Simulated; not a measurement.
# The band structure of KF

Carobbiite (KF) in the cubic space group Fm3̄m, a = 5.420 Å. These bands were computed with PBE (a plane-wave cutoff of 420 eV and 8 × 8 × 8 k-points). Dots are the computed points. Zero is the top of the valence band.

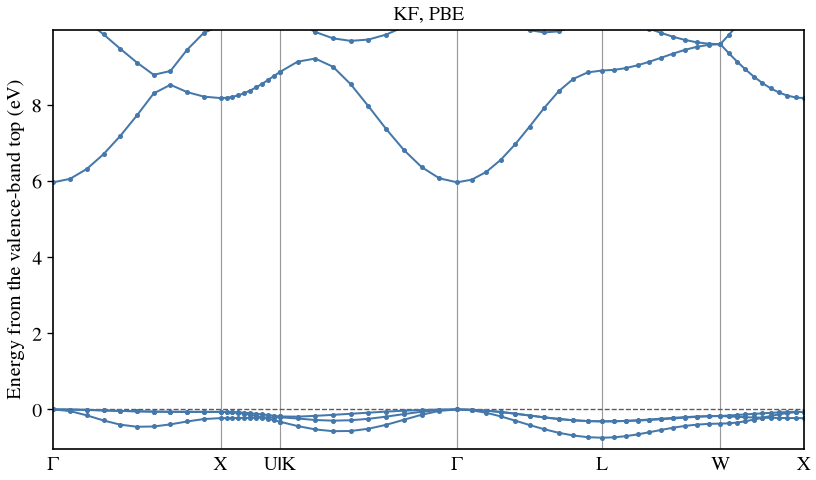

**Where on the path is the highest filled state?** At Γ.

**Where does the lowest empty state lie?** At Γ.

**Is the gap on this path direct, and how large is it?** Direct, 5.96 eV.

Gaps from PBE tend to fall short of measured ones, often by a third or more.

Run time: 1.8 s on 1 × NVIDIA GB200 (shared by up to 2 runs) with 24 threads of Arm Neoverse V2, shared host (SCF and bands, PBE, KF, 2 atoms, k-mesh 8×8×8, cutoff 420 eV).
